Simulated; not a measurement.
# Run report: Si, single-point calculation (part 1 of 2)

System: Si (slab, 24 atoms in the cell).
Method: DFT PBE, scalar-relativistic, plane waves, PAW, spin-polarised.

The structure derives from a Materials Project entry. It belongs to a series of runs on one base structure; here: the slab alone at its places under the adsorbate. Figures and captions count atoms from 1; the log counts them from 0 in places.

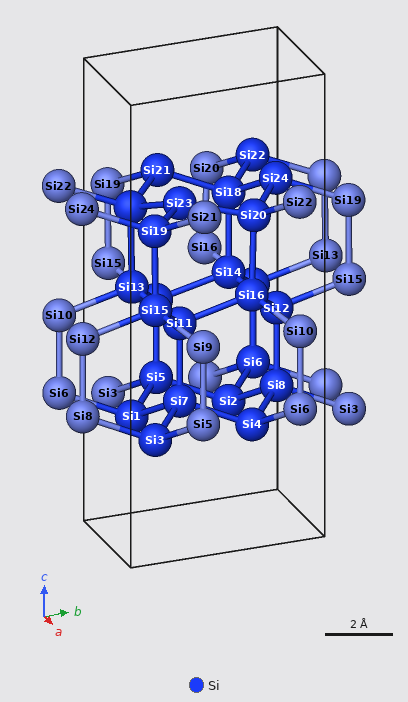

Figure 1. The structure (ball-and-stick view of the cell of the calculation, with the vacuum cut short, seen slightly off an axis; neighbours outside the cell are drawn fainter; atoms are numbered from 1 in the order of the input). Near neighbours in the crystal (not all of them lie inside the picture): Si has 3 Si at 2.30 to 2.35 Å; Si has 4 Si at 2.30 to 2.43 Å.

### Input
```yaml
crystal:
  lattice:
    - [7.66263492, 0.0, 0.0]
    - [-3.83131746, 6.6360365, 0.0]
    - [0.0, 0.0, 25.1306528176]
  atoms:
    - { symbol: Si, position: [0.3333333333, 0.1666666667, 0.3581283807], spin: -0.2 }
    - { symbol: Si, position: [0.3333333333, 0.6666666667, 0.3581283807], spin: -0.21 }
    - { symbol: Si, position: [0.8333333333, 0.1666666667, 0.3581283807], spin: -0.2 }
    - { symbol: Si, position: [0.8333333333, 0.6666666667, 0.3581283807], spin: -0.2 }
    - { symbol: Si, position: [0.1666666667, 0.3333333333, 0.3898836506] }
    - { symbol: Si, position: [0.1666666667, 0.8333333334, 0.3898836506] }
    - { symbol: Si, position: [0.6666666667, 0.3333333333, 0.3898836506] }
    - { symbol: Si, position: [0.6666666667, 0.8333333334, 0.3898836506] }
    - { symbol: Si, position: [0.1666666667, 0.3333333333, 0.4841223601] }
    - { symbol: Si, position: [0.1666666667, 0.8333333334, 0.4841223601] }
    - { symbol: Si, position: [0.6666666667, 0.3333333333, 0.4841223601] }
    - { symbol: Si, position: [0.6666666667, 0.8333333334, 0.4841223601] }
    - { symbol: Si, position: [0.3352988549, 0.1676494274, 0.5158817122] }
    - { symbol: Si, position: [0.3333333333, 0.6666666667, 0.5147726358] }
    - { symbol: Si, position: [0.8323505725, 0.1676494274, 0.5158817122] }
    - { symbol: Si, position: [0.8323505726, 0.6647011452, 0.5158817122] }
    - { symbol: Si, position: [0.3252692124, 0.1626346062, 0.6123086909] }
    - { symbol: Si, position: [0.3333333333, 0.6666666667, 0.6113544578] }
    - { symbol: Si, position: [0.8373653938, 0.1626346062, 0.6123086909] }
    - { symbol: Si, position: [0.8373653938, 0.6747307876, 0.6123086909] }
    - { symbol: Si, position: [0.1696828891, 0.3393657783, 0.6417531238], spin: 0.19 }
    - { symbol: Si, position: [0.1696828892, 0.8303171109, 0.6417531238], spin: 0.19 }
    - { symbol: Si, position: [0.6666666667, 0.3333333333, 0.6302617098] }
    - { symbol: Si, position: [0.6606342218, 0.8303171109, 0.6417531238], spin: 0.19 }
basis:
  ecutwfc: 600.0
  fft_grid_basis: typed
kpoints:
  mp_grid: { grid: [6, 6, 1] }
hamiltonian:
  xc: pbe
  pseudopotentials: { kind: paw }
scf:
  occupations: { method: gaussian, width: 0.1 }
output:
  forces: true
  eigenvalues: true
  populations: true
  write_density: true
  volumetric_format: npy
efield:
  axis: 3
  dipole_correction: true
  ramp_width: 0.04
magnetization:
  spin_polarized: true
```

Machine: 4 threads of Arm Neoverse N1, 98 GiB of memory available, shared host.

Run as:
```bash
dft run input.yaml --threads 4 --pin off --max-ram 8847MiB --backend cpu --events-out ev --progress --plain --runs-dir out
```

### The program's output
```
Engine: dft, aarch64-unknown-linux-gnu
Pseudopotentials: kind: paw
Pseudopotential: Si, paw, valence charge 4, recommended cutoff 420 eV (normal), Si.paw
Functional definition: PBE
  parameter kappa = 0.804
  parameter beta = 0.06672455060314922
  exchange = pbe_x(kappa = kappa, mu = beta*pi^2/3)
  correlation = pbe_c(beta = beta)
Crystal: 24 atoms, lattice volume = 1277.882 Å³
Basis set: ecut = 600 eV, 42749 PW (Γ), exchange–correlation on 128×128×432 points (8 copies of the dense FFT grid, shifted against one another)
Bands: 73, of which v1, the nominal top of the filled ones, is band 48 counted from 1 (47 counted from 0)
Symmetry: 6 space group operations
k-points: 7 of 36 (time reversal used)
Non-local potential: Si, projectors of the file, l = 0: 2, l = 1: 2, l = 2: 2
PAW form: soft (Blöchl's): semilocal exchange-correlation on the pseudo side does not see the compensation charge
PAW one-centre angular grid: Si, 110 points (default); XC on 64 Gauss nodes
Initial density: superposition of atomic densities (neutral atoms: chi_scale 0, normalization atom)
Starting moments: Σ|m| = 1.38 μB on 7 of 24 sites
Initial wavefunctions: pseudopotential atomic-orbital guess
Functional: x = pbe(κ = 0.804, μ = 0.2195149727645171), c = pbe(β = 0.06672455060314922)
SCF iter   1: F=—  HF=-15252.539781 eV  |F-HF|=—  |Δ(HF+E_count)|=         —  Δρ=1.35e-2 (↑1.35e-2 ↓1.35e-2)  dr2=1.36e1  dr2_m=1.09e-2  M=-0.094 μB ∫|m|=0.983 μB  β_m=0.30  ethr=3.10e-3  p=-0.000 e·Å  D=-1.14e-9 V/Å  ΔV_dip=0.00 eV  dr2_dipole=4.30e-1  V_vac-E_F(+/−)=6.21/6.21 eV  ⟨swp⟩=9.4  Hψ=6285  notcnv=0  defer=17
efield: sawtooth ramp at fractional position 0.9799 (placed from the atoms, in the widest stretch of the axis that holds none; the zero of the levels goes with the place), width 0.0400; the density the first Hamiltonian is built on has a dipole p = -0.000 e·Å; the dipole correction subtracts the counter field D = -1.14e-9 V/Å, which shifts the + side's vacuum level by +0.00 eV against the − side's; the planar-averaged density in the ramp window peaks in size at 5.9e-9 e/Å³
preconditioner: auto → LDOS  [metal: Δε(μ)=0.023 eV  Ē_g=7.610 eV  σ=0.100 eV  W_gap=0.13  n_scr=110 (ndim 8)  ℏωp=10.2 eV  f_vac=0.533  D(μ)=6.32/eV (n_scr^D=6)]
spin=Collinear: LDOS preconditioning applied to the charge; magnetization (m = ρ↑ − ρ↓) channel mixes plain (no charge-response kernel on spin).
SCF iter   2: F=—  HF=-15250.906444 eV  |F-HF|=—  |Δ(HF+E_count)|=    1.63e0  Δρ=9.24e-3 (↑9.24e-3 ↓9.18e-3)  dr2=6.26e0  dr2_m=6.41e-3  M=-0.114 μB ∫|m|=1.051 μB  β_m=0.30  ethr=3.10e-3  p=0.056 e·Å  D=7.96e-3 V/Å  ΔV_dip=-0.20 eV  dr2_dipole=3.03e-2  V_vac-E_F(+/−)=5.68/5.88 eV  ⟨swp⟩=2.0  Hψ=1198  notcnv=0  defer=56  κ⁻¹=1.0e0(r=1)
SCF iter   3: F=—  HF=-15249.891914 eV  |F-HF|=—  |Δ(HF+E_count)|=    1.01e0  Δρ=4.25e-3 (↑4.25e-3 ↓4.19e-3)  dr2=1.60e0  dr2_m=4.45e-3  M=-0.116 μB ∫|m|=1.142 μB  β_m=0.30  ethr=3.10e-3  p=0.077 e·Å  D=1.10e-2 V/Å  ΔV_dip=-0.28 eV  dr2_dipole=8.40e-2  V_vac-E_F(+/−)=5.15/5.42 eV  ⟨swp⟩=3.0  Hψ=1473  notcnv=0  defer=56  κ⁻¹=1.5e-1(r=2)
SCF iter   4: F=—  HF=-15249.660646 eV  |F-HF|=—  |Δ(HF+E_count)|=   2.31e-1  Δρ=1.05e-3 (↑9.74e-4 ↓1.05e-3)  dr2=9.36e-2  dr2_m=3.26e-3  M=-0.134 μB ∫|m|=1.250 μB  β_m=0.30  ethr=1.67e-3  p=0.066 e·Å  D=9.31e-3 V/Å  ΔV_dip=-0.23 eV  dr2_dipole=9.82e-4  V_vac-E_F(+/−)=4.75/4.98 eV  ⟨swp⟩=1.9  Hψ=1240  notcnv=0  defer=229  κ⁻¹=4.5e-3(r=3)
SCF iter   5: F=—  HF=-15249.668744 eV  |F-HF|=—  |Δ(HF+E_count)|=   8.10e-3  Δρ=7.33e-4 (↑6.87e-4 ↓7.33e-4)  dr2=1.19e-2  dr2_m=2.87e-3  M=-0.152 μB ∫|m|=1.373 μB  β_m=0.30  ethr=9.75e-5  p=0.055 e·Å  D=7.83e-3 V/Å  ΔV_dip=-0.20 eV  dr2_dipole=2.24e-4  V_vac-E_F(+/−)=4.66/4.86 eV  ⟨swp⟩=2.1  Hψ=1288  notcnv=0  defer=231  κ⁻¹=6.9e-4(r=4)
SCF iter   6: F=—  HF=-15249.675339 eV  |F-HF|=—  |Δ(HF+E_count)|=   6.59e-3  Δρ=5.45e-4 (↑5.20e-4 ↓5.45e-4)  dr2=3.80e-3  dr2_m=2.91e-3  M=-0.162 μB ∫|m|=1.513 μB  β_m=0.30  ethr=1.24e-5  p=0.049 e·Å  D=7.00e-3 V/Å  ΔV_dip=-0.18 eV  dr2_dipole=3.16e-5  V_vac-E_F(+/−)=4.67/4.84 eV  ⟨swp⟩=2.0  Hψ=1360  notcnv=0  defer=231  κ⁻¹=1.2e-4(r=5)
SCF iter   7: F=—  HF=-15249.681174 eV  |F-HF|=—  |Δ(HF+E_count)|=   5.84e-3  Δρ=5.35e-4 (↑5.20e-4 ↓5.35e-4)  dr2=5.93e-4  dr2_m=3.16e-3  M=-0.174 μB ∫|m|=1.663 μB  β_m=0.30  ethr=3.96e-6  p=0.043 e·Å  D=6.05e-3 V/Å  ΔV_dip=-0.15 eV  dr2_dipole=2.80e-5  V_vac-E_F(+/−)=4.63/4.78 eV  ⟨swp⟩=2.4  Hψ=1415  notcnv=0  defer=231  κ⁻¹=4.1e-5(r=6)
SCF iter   8: F=—  HF=-15249.687031 eV  |F-HF|=—  |Δ(HF+E_count)|=   5.86e-3  Δρ=5.65e-4 (↑5.41e-4 ↓5.65e-4)  dr2=2.08e-4  dr2_m=3.56e-3  M=-0.183 μB ∫|m|=1.824 μB  β_m=1.00  ethr=6.18e-7  p=0.041 e·Å  D=5.84e-3 V/Å  ΔV_dip=-0.15 eV  dr2_dipole=3.52e-6  V_vac-E_F(+/−)=4.63/4.77 eV  ⟨swp⟩=2.7  Hψ=1553  notcnv=0  defer=231  κ⁻¹=1.1e-5(r=7)
SCF iter   9: F=—  HF=-15249.710140 eV  |F-HF|=—  |Δ(HF+E_count)|=   2.31e-2  Δρ=6.70e-4 (↑6.52e-4 ↓6.70e-4)  dr2=9.45e-4  dr2_m=5.05e-3  M=-0.204 μB ∫|m|=2.374 μB  β_m=1.00  ethr=2.17e-7  p=0.040 e·Å  D=5.72e-3 V/Å  ΔV_dip=-0.14 eV  dr2_dipole=1.38e-5  V_vac-E_F(+/−)=4.61/4.76 eV  ⟨swp⟩=4.0  Hψ=2255  notcnv=0  defer=231  κ⁻¹=3.3e-6(r=8)
SCF iter  10: F=—  HF=-15249.739779 eV  |F-HF|=—  |Δ(HF+E_count)|=   2.96e-2  Δρ=7.28e-4 (↑7.00e-4 ↓7.28e-4)  dr2=4.84e-3  dr2_m=5.66e-3  M=-0.199 μB ∫|m|=2.953 μB  β_m=1.00  ethr=2.17e-7  p=0.039 e·Å  D=5.59e-3 V/Å  ΔV_dip=-0.14 eV  dr2_dipole=1.46e-4  V_vac-E_F(+/−)=4.59/4.73 eV  ⟨swp⟩=4.0  Hψ=2269  notcnv=0  defer=231  κ⁻¹=5.9e-6(r=8)
SCF iter  11: F=—  HF=-15249.770388 eV  |F-HF|=—  |Δ(HF+E_count)|=   3.06e-2  Δρ=7.29e-4 (↑6.65e-4 ↓7.29e-4)  dr2=1.19e-2  dr2_m=4.97e-3  M=-0.170 μB ∫|m|=3.488 μB  β_m=1.00  ethr=2.17e-7  p=0.039 e·Å  D=5.52e-3 V/Å  ΔV_dip=-0.14 eV  dr2_dipole=8.55e-4  V_vac-E_F(+/−)=4.58/4.72 eV  ⟨swp⟩=4.0  Hψ=2335  notcnv=0  defer=231  κ⁻¹=1.2e-6(r=8)
SCF iter  12: F=—  HF=-15249.794436 eV  |F-HF|=—  |Δ(HF+E_count)|=   2.40e-2  Δρ=6.53e-4 (↑5.67e-4 ↓6.53e-4)  dr2=1.61e-2  dr2_m=3.50e-3  M=-0.139 μB ∫|m|=3.930 μB  β_m=1.00  ethr=2.17e-7  p=0.039 e·Å  D=5.49e-3 V/Å  ΔV_dip=-0.14 eV  dr2_dipole=1.87e-3  V_vac-E_F(+/−)=4.56/4.70 eV  ⟨swp⟩=4.0  Hψ=2266  notcnv=0  defer=231  κ⁻¹=1.2e-5(r=8)
SCF iter  13: F=—  HF=-15249.810652 eV  |F-HF|=—  |Δ(HF+E_count)|=   1.62e-2  Δρ=5.64e-4 (↑5.23e-4 ↓5.64e-4)  dr2=2.14e-2  dr2_m=2.22e-3  M=-0.110 μB ∫|m|=4.270 μB  β_m=1.00  ethr=2.17e-7  p=0.038 e·Å  D=5.43e-3 V/Å  ΔV_dip=-0.14 eV  dr2_dipole=1.96e-3  V_vac-E_F(+/−)=4.54/4.68 eV  ⟨swp⟩=4.0  Hψ=2276  notcnv=0  defer=231  κ⁻¹=5.0e-5(r=8)
SCF iter  14: F=—  HF=-15249.820501 eV  |F-HF|=—  |Δ(HF+E_count)|=   9.85e-3  Δρ=5.35e-4 (↑5.35e-4 ↓5.07e-4)  dr2=2.88e-2  dr2_m=1.39e-3  M=-0.086 μB ∫|m|=4.519 μB  β_m=1.00  ethr=2.17e-7  p=0.038 e·Å  D=5.42e-3 V/Å  ΔV_dip=-0.14 eV  dr2_dipole=1.71e-3  V_vac-E_F(+/−)=4.53/4.66 eV  ⟨swp⟩=3.9  Hψ=2327  notcnv=0  defer=231  κ⁻¹=9.2e-5(r=8)
SCF iter  15: F=—  HF=-15249.826542 eV  |F-HF|=—  |Δ(HF+E_count)|=   6.04e-3  Δρ=5.83e-4 (↑5.83e-4 ↓4.86e-4)  dr2=3.69e-2  dr2_m=9.10e-4  M=-0.067 μB ∫|m|=4.697 μB  β_m=1.16  ethr=2.17e-7  p=0.039 e·Å  D=5.59e-3 V/Å  ΔV_dip=-0.14 eV  dr2_dipole=7.61e-4  V_vac-E_F(+/−)=4.52/4.66 eV  ⟨swp⟩=3.4  Hψ=2072  notcnv=0  defer=231
Mixer restart at iter 15: flushing history
spin-set hold released at iteration 15 (site moments contracting): the magnetisation degrees of freedom join the quasi-Newton model from the next iteration; the mixer history was flushed
SCF iter  16: F=—  HF=-15249.824875 eV  |F-HF|=—  |Δ(HF+E_count)|=   1.67e-3  Δρ=4.11e-4 (↑4.11e-4 ↓3.19e-4)  dr2=1.36e-2  dr2_m=3.42e-4  M=-0.070 μB ∫|m|=4.842 μB  β_m=0.55  ethr=2.17e-7  p=0.040 e·Å  D=5.73e-3 V/Å  ΔV_dip=-0.14 eV  dr2_dipole=2.86e-5  V_vac-E_F(+/−)=4.50/4.65 eV  ⟨swp⟩=3.9  Hψ=2294  notcnv=0  defer=231
density mixer auto → msr1: a metal under ldos (density of states about μ 0.68 of a free-electron gas's, 110 screened modes)
SCF iter  17: F=—  HF=-15249.822681 eV  |F-HF|=—  |Δ(HF+E_count)|=   2.19e-3  Δρ=1.45e-4 (↑1.21e-4 ↓1.45e-4)  dr2=9.71e-3  dr2_m=4.46e-5  M=-0.071 μB ∫|m|=4.989 μB  β_m=0.52  ethr=2.17e-7  p=0.031 e·Å  D=4.39e-3 V/Å  ΔV_dip=-0.11 eV  dr2_dipole=4.24e-3  V_vac-E_F(+/−)=4.50/4.61 eV  ⟨swp⟩=4.0  Hψ=2594  notcnv=0  defer=236
SCF iter  18: F=—  HF=-15249.821920 eV  |F-HF|=—  |Δ(HF+E_count)|=   7.61e-4  Δρ=1.18e-4 (↑6.36e-5 ↓1.18e-4)  dr2=1.69e-3  dr2_m=5.99e-5  M=-0.074 μB ∫|m|=5.025 μB  β_m=0.53  ethr=2.17e-7  p=0.039 e·Å  D=5.53e-3 V/Å  ΔV_dip=-0.14 eV  dr2_dipole=7.38e-4  V_vac-E_F(+/−)=4.50/4.63 eV  ⟨swp⟩=2.7  Hψ=1615  notcnv=0  defer=237
SCF iter  19: F=—  HF=-15249.822064 eV  |F-HF|=—  |Δ(HF+E_count)|=   1.44e-4  Δρ=7.61e-5 (↑6.89e-5 ↓7.61e-5)  dr2=1.44e-4  dr2_m=5.58e-5  M=-0.077 μB ∫|m|=5.012 μB  β_m=0.56  ethr=2.17e-7  p=0.035 e·Å  D=5.00e-3 V/Å  ΔV_dip=-0.13 eV  dr2_dipole=5.66e-7  V_vac-E_F(+/−)=4.50/4.62 eV  ⟨swp⟩=2.2  Hψ=1401  notcnv=0  defer=239
SCF iter  20: F=—  HF=-15249.822352 eV  |F-HF|=—  |Δ(HF+E_count)|=   2.88e-4  Δρ=5.37e-5 (↑5.37e-5 ↓5.07e-5)  dr2=5.10e-5  dr2_m=2.98e-5  M=-0.081 μB ∫|m|=4.984 μB  β_m=0.55  ethr=1.50e-7  p=0.036 e·Å  D=5.13e-3 V/Å  ΔV_dip=-0.13 eV  dr2_dipole=2.56e-6  V_vac-E_F(+/−)=4.50/4.63 eV  ⟨swp⟩=2.9  Hψ=1468  notcnv=0  defer=239
SCF iter  21: F=—  HF=-15249.822774 eV  |F-HF|=—  |Δ(HF+E_count)|=   4.22e-4  Δρ=2.56e-5 (↑2.56e-5 ↓1.90e-5)  dr2=9.83e-6  dr2_m=5.43e-6  M=-0.084 μB ∫|m|=4.950 μB  β_m=0.57  ethr=5.32e-8  p=0.036 e·Å  D=5.05e-3 V/Å  ΔV_dip=-0.13 eV  dr2_dipole=1.48e-6  V_vac-E_F(+/−)=4.50/4.63 eV  ⟨swp⟩=3.1  Hψ=1842  notcnv=0  defer=239
SCF iter  22: F=—  HF=-15249.822808 eV  |F-HF|=—  |Δ(HF+E_count)|=   3.40e-5  Δρ=7.66e-6 (↑7.66e-6 ↓6.88e-6)  dr2=1.92e-6  dr2_m=4.84e-7  M=-0.086 μB ∫|m|=4.931 μB  β_m=0.57  ethr=1.02e-8  p=0.036 e·Å  D=5.10e-3 V/Å  ΔV_dip=-0.13 eV  dr2_dipole=9.94e-8  V_vac-E_F(+/−)=4.50/4.63 eV  ⟨swp⟩=3.1  Hψ=1992  notcnv=0  defer=239
SCF iter  23: F=—  HF=-15249.822811 eV  |F-HF|=—  |Δ(HF+E_count)|=   2.58e-6  Δρ=3.34e-6 (↑2.51e-6 ↓3.34e-6)  dr2=2.62e-7  dr2_m=7.73e-8  M=-0.087 μB ∫|m|=4.926 μB  β_m=0.58  ethr=2.00e-9  p=0.036 e·Å  D=5.10e-3 V/Å  ΔV_dip=-0.13 eV  dr2_dipole=1.94e-9  V_vac-E_F(+/−)=4.50/4.63 eV  ⟨swp⟩=2.9  Hψ=1519  notcnv=0  defer=239
SCF iter  24: F=—  HF=-15249.822811 eV  |F-HF|=—  |Δ(HF+E_count)|=   5.91e-7  Δρ=1.52e-6 (↑1.52e-6 ↓1.43e-6)  dr2=1.05e-7  dr2_m=2.05e-8  M=-0.087 μB ∫|m|=4.924 μB  β_m=0.56  ethr=2.72e-10  p=0.036 e·Å  D=5.10e-3 V/Å  ΔV_dip=-0.13 eV  dr2_dipole=1.67e-9  V_vac-E_F(+/−)=4.50/4.63 eV  ⟨swp⟩=2.4  Hψ=1495  notcnv=0  defer=239
SCF iter  25: F=—  HF=-15249.822811 eV  |F-HF|=—  |Δ(HF+E_count)|=   1.54e-7  Δρ=8.24e-7 (↑7.84e-7 ↓8.24e-7)  dr2=2.18e-8  dr2_m=6.49e-9  M=-0.087 μB ∫|m|=4.924 μB  β_m=0.57  ethr=1.04e-10  p=0.036 e·Å  D=5.10e-3 V/Å  ΔV_dip=-0.13 eV  dr2_dipole=5.09e-9  V_vac-E_F(+/−)=4.50/4.63 eV  ⟨swp⟩=24.7  Hψ=7481  notcnv=0
SCF iter  26: F=—  HF=-15249.822812 eV  |F-HF|=—  |Δ(HF+E_count)|=   4.61e-8  Δρ=4.20e-7 (↑4.20e-7 ↓3.69e-7)  dr2=1.38e-9  dr2_m=1.72e-9  M=-0.087 μB ∫|m|=4.924 μB  β_m=0.66  ethr=2.27e-11  p=0.036 e·Å  D=5.10e-3 V/Å  ΔV_dip=-0.13 eV  dr2_dipole=1.20e-10  V_vac-E_F(+/−)=4.50/4.63 eV  ⟨swp⟩=4.4  Hψ=2698  notcnv=0
SCF iter  27: F=-15249.822812 eV  HF=-15249.822812 eV  |F-HF|=1.78e-10  |Δ(HF+E_count)|=   9.81e-9  Δρ=1.79e-7 (↑1.79e-7 ↓1.70e-7)  dr2=1.32e-9  dr2_m=3.21e-10  M=-0.087 μB ∫|m|=4.924 μB  ethr=1.44e-12  p=0.036 e·Å  D=5.10e-3 V/Å  ΔV_dip=-0.13 eV  dr2_dipole=4.11e-10  V_vac-E_F(+/−)=4.50/4.63 eV  ⟨swp⟩=4.3  Hψ=2486  notcnv=0
SCF 1 converged in 27 iterations: F = -15249.822812 eV  dr2 = 1.32e-9
  greatest PAW one-centre occupation: 0.681 electrons in one spin orbital (limit 2), on the Si atom at site 3 (counted from 0), in its partial waves of l = 0
```

Run time: the PBE single point behind this (24 atoms in its input) took 4.8 min on 4 threads of Arm Neoverse N1. The machine was shared, so the time is rough. The program was a development build.
